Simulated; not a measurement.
# Single-point calculation of LiSiH2 (charge +1)

LiSiH2, charge +1, computed with RKS PBE0-D4/def2-TZVPP.

The geometry comes from this level: PBE0-D4/def2-TZVP.

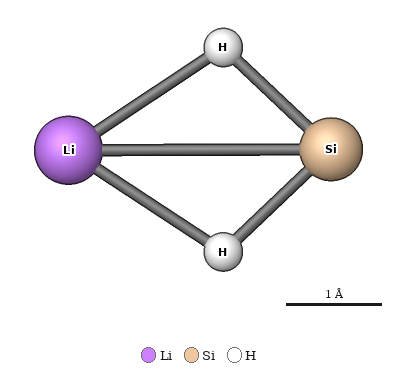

**Figure 1.** The structure as given in the input (ball-and-stick view, seen on its broad side). Sticks mark near contacts. Bond lengths as drawn: H–Li 1.96 Å, H–Si 1.57 Å and Li–Si 2.77 Å.

**Input**
```yaml
crystal:
  periodic: [false, false, false]
  atoms:
    - {symbol: Li, position_ang: [-1.967325, 0.924622, -0.216788]}
    - {symbol: Si, position_ang: [0.329709, -0.614917, -0.011965]}
    - {symbol: H, position_ang: [-1.158841, -0.843411, -0.445069]}
    - {symbol: H, position_ang: [-0.067691, 0.877553, 0.252955]}
basis:
  gaussian: {orbitals: def2-TZVPP}
total_charge: 1
hamiltonian: {xc: pbe0, dispersion: d4}
output: {orbitals: {seedname: orbitals}}
```

Command:
```bash
dft run in.yaml --threads 2 --pin off --events-out ev --progress --plain --max-ram 4352MiB
```

**Output**
```
Functional definition: PBE0
  name "PBE0"
  cite "Adamo & Barone, J. Chem. Phys. 110, 6158 (1999) doi:10.1063/1.478522"
  cite "Perdew, Burke & Ernzerhof, Phys. Rev. Lett. 77, 3865 (1996) doi:10.1103/PhysRevLett.77.3865"
  parent pbe
  parameter a = 0.25
  parameter kappa = 0.804
  parameter beta = 0.06672455060314922
  exchange = (1 - a)*pbe_x(kappa = kappa, mu = beta*pi^2/3) + a*exact_x
  correlation = pbe_c(beta = beta)
554 factors; their error is unknown
mean field evaluation 1: about -8101.9732 eV, gradient 1.8e1 eV
mean field evaluation 2: about -8102.9321 eV, gradient 8.2e0 eV
mean field evaluation 4: about -8103.0988 eV, gradient 7.5e-2 eV
mean field evaluation 8: about -8103.1122 eV, gradient 2.1e-3 eV
mean field -8103.11222212 eV, -297.7838816764 hartree, gradient 7.7e-5 eV, S^2 0.000000; 0 other end points of the search recorded, 0 dependent functions left out
reference -8103.11225988 eV, -297.7838830637 hartree; 9, 9 occupied and 80, 80 virtual orbitals, 554 factors
Total energy: -8103.14249409 eV, -297.7849941505 hartree
```

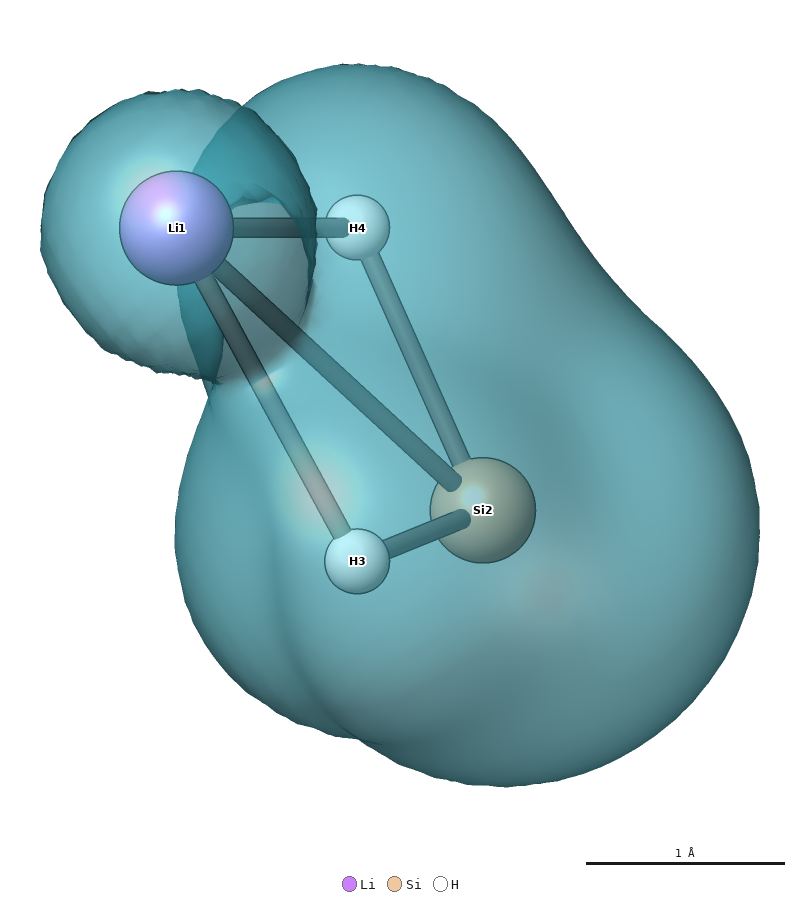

**Figure 2.** Isosurface of the electron density at 0.1 e/Å³ (cyan), seen at an oblique angle. At this value the surface is in one piece. On the grid the lowest density along these lines, outside the cores, is 0.13 e/Å³ (Li–Si, 2.77 Å), 0.69 e/Å³ (Si–H, 1.57 Å) and 0.12 e/Å³ (Li–H, 1.96 Å).

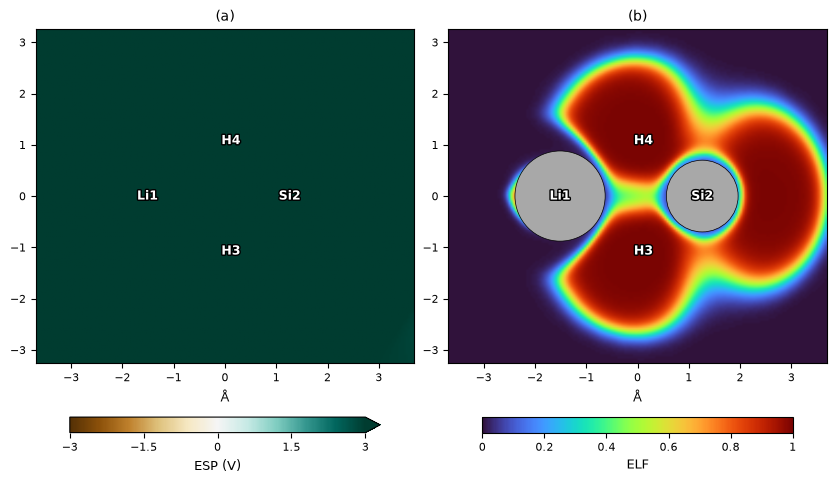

**Figure 3.** (a) molecular electrostatic potential; (b) ELF on the molecular plane. Grey discs, where drawn, cover atomic cores. The section cuts through Li, Si and H sites. Li–Si (2.77 Å): the ELF peaks at about 0.50 in the valence shell of Si, 1.1 Å from its nucleus, and is about 0.45 at the midpoint. Si–H (1.57 Å): the ELF climbs to about 1 towards the hydrogen, as it does in any bond to H. Li–H (1.96 Å): the ELF climbs to about 1 towards the hydrogen. The potential has no marked negative region in this plane.

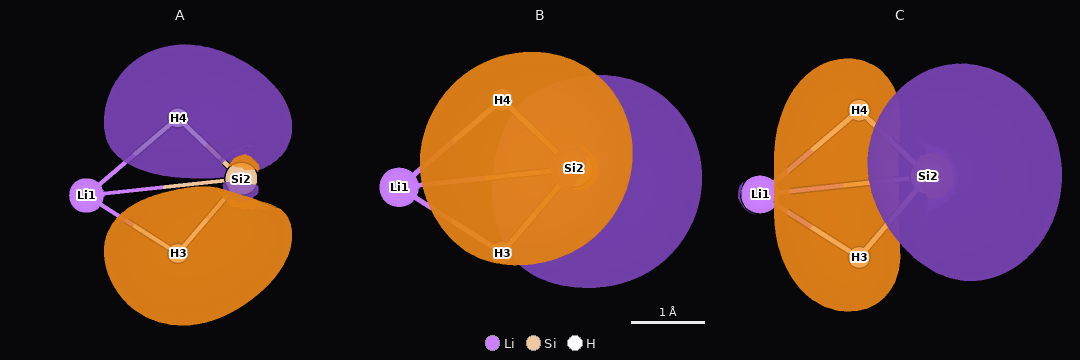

**Figure 4.** Three frontier orbitals at ±0.1 Å⁻³ᐟ² (orange and purple are the two phases). A is the HOMO−1 (−14.81 eV). By Hirshfeld shares it lies mainly on Si2 (40 %), H3 (25 %) and H4 (25 %); it is symmetric in the molecular plane (σ or in-plane lone-pair type). C is the HOMO (−12.65 eV). By Hirshfeld shares it lies mainly on Si2 (75 %), H3 (10 %) and H4 (10 %); it is symmetric in the molecular plane (σ or in-plane lone-pair type). B is the LUMO (−8.34 eV). The HOMO–LUMO gap is 4.31 eV between the orbital energies.

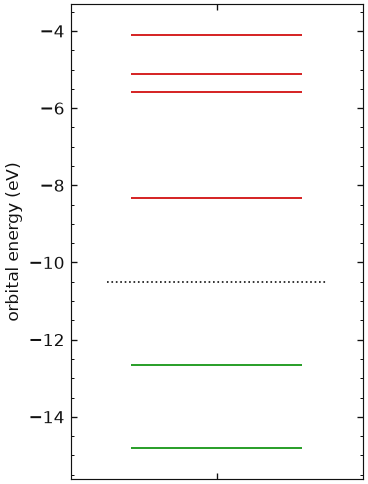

**Figure 5.** Orbital energies near the frontier; the dotted line parts filled from empty levels, and levels within 0.02 eV of each other stand side by side. Highest filled −12.65 eV, lowest empty −8.34 eV, 4.31 eV apart.

**Summary**

| quantity | value |
| --- | --- |
| outcome | converged |
| total energy | −8103.1425 eV |
| mean-field energy | −8103.1123 eV |
| dispersion energy | −0.0302 eV |
| SCF solution under orbital rotations | stable |
| HOMO | −12.65 eV |
| LUMO | −8.34 eV |
| hardware | 2 threads of Arm Neoverse V1, 23 GiB of memory available, shared host |
| wall time | 0.65 s (CPU time 1.1 s) |
| peak memory | 0.11 GiB |
